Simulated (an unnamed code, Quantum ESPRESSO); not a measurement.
# Si: vibrational entropy S against temperature, fitted and tested on a withheld row

The database entry behind the starting cell differs from later determinations by our own check (about 0.1 % short), so it need not match the best structure at ambient conditions.

System: Si, 2 Si in the cell, space group Fd-3m. Cell as run: a = 3.819, b = 3.819, c = 3.819 Å, angles 60.0, 60.0, 60.0°, 2 atoms.

Method: DFT LDA, scalar-relativistic, plane waves, GBRV ultrasoft pseudopotentials (Quantum ESPRESSO 7.5). Settings shared by all rows: cutoff 40 Ry, 8×8×8 k-mesh, fixed occupations, 4×4×4 q-mesh, acoustic sum rule “simple”, DOS mesh 14×14×14. These are harmonic frequencies at zero temperature: anharmonic shifts and linewidths and thermal expansion are left out. The unnamed code's log warns that force constants on this k mesh are to be taken as unconverged, an error that the frequencies of both programs share.

Harmonic thermodynamic functions per atom, summed over the density of states scaled to three modes an atom; melting is ignored.

Results; the value marked ? is withheld:

```tsv
temperature (K)	vibrational entropy S (J/mol-atom/K)
0	0.00
50	0.90
100	4.29
200	12.33
300	19.61
400	25.63
500	30.62
600	?
700	38.50
800	41.70
900	44.55
1000	47.11
```

Fit the rows given and predict the vibrational entropy S at temperature = 600 K.

**Law.** At high temperature the harmonic entropy is S = 3R [ln(T/θ₀) + 1] + b/T², with kθ₀ the geometric mean of ħω, so S − 3R ln T is a straight line in 1/T² (3R = 24.943 J/(mol K), T in K). Only rows from 300 K up are used. In symbols, S − 3R ln T = c0 + c1 (10⁴/T²), with vibrational entropy S in J/mol-atom/K.

**Fit.** Least squares on 7 rows: the means are 0.0388556 for 10⁴/T² and -124.448 for S − 3R ln T; the sums about the means are Sxx = 0.00819644 and Sxy = 0.20561. So c1 = Sxy/Sxx = 25.0853 and c0 = -124.448 − c1 × 0.0388556 = -125.422.

```tsv
temperature (K)	10⁴/T²	S − 3R ln T	computed	fit	computed − fit
300	0.11111	-122.6617	19.61	19.637	-0.027
400	0.0625	-123.8175	25.63	25.593	0.037
500	0.04	-124.3935	30.62	30.595	0.025
700	0.020408	-124.9062	38.50	38.496	0.004
800	0.015625	-125.0369	41.70	41.707	-0.007
900	0.012346	-125.1249	44.55	44.563	-0.013
1000	0.01	-125.1929	47.11	47.132	-0.022
```

The intercept is 3R (1 − ln θ₀), so θ₀ = exp(1 − c0/3R) = 415 K, or 288 cm⁻¹.

**Prediction.** At temperature = 600 K, 10⁴/T² = 0.027778, the fit gives S − 3R ln T = -124.7252, so the law predicts 34.836 J/mol-atom/K. The computed value is 34.85 J/mol-atom/K, 0.014 above the prediction (under 0.1 % of it). The row lies between fitted rows, so this is an interpolation.

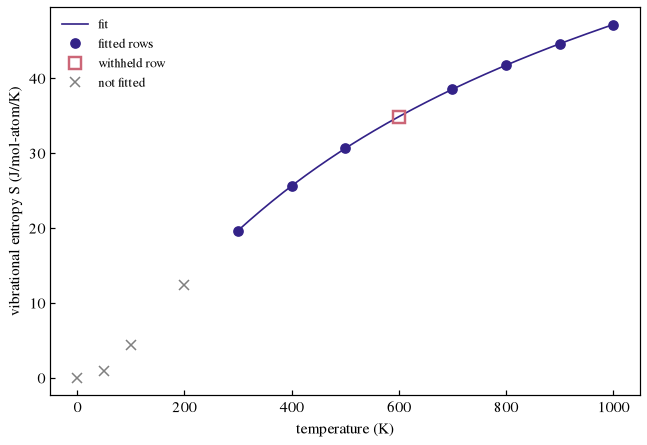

The rows, the fitted law and the withheld row.

Wall times in the study that this comes from, which may hold more runs than are used here (LDA, Si, 2 atoms, k-mesh 8×8×8, cutoff 40 Ry), on shared hosts:

| program | run | q-mesh | hardware | wall time |
| --- | --- | --- | --- | --- |
| Quantum ESPRESSO's pw.x | SCF | – | 2 MPI ranks of Intel Xeon Platinum 8375C at 2.90GHz (Ice Lake) | 3.2 s |
| Quantum ESPRESSO's ph.x | phonons by linear response | 4×4×4 | 2 MPI ranks of Intel Xeon Platinum 8375C at 2.90GHz (Ice Lake) | 8.4 min |
| Quantum ESPRESSO's matdyn.x | phonon density of states | 4×4×4 | 1 thread of Intel Xeon Platinum 8375C at 2.90GHz (Ice Lake) | 4.1 s |

Each time is that of one step. Some steps read the files of earlier runs, which need not all be listed here.

[Host names and launcher messages were left out of these logs when they were recorded.]

[Logs are printed without paths, hosts, clocks, repeated set-up lines and the standing remarks that a program may print on its own settings, such as how far it seeks lower states.]

[Hosts, paths, dates, database ids (printed as entryN), source tags and the programs' standing remarks are cut or masked in the printed files.]
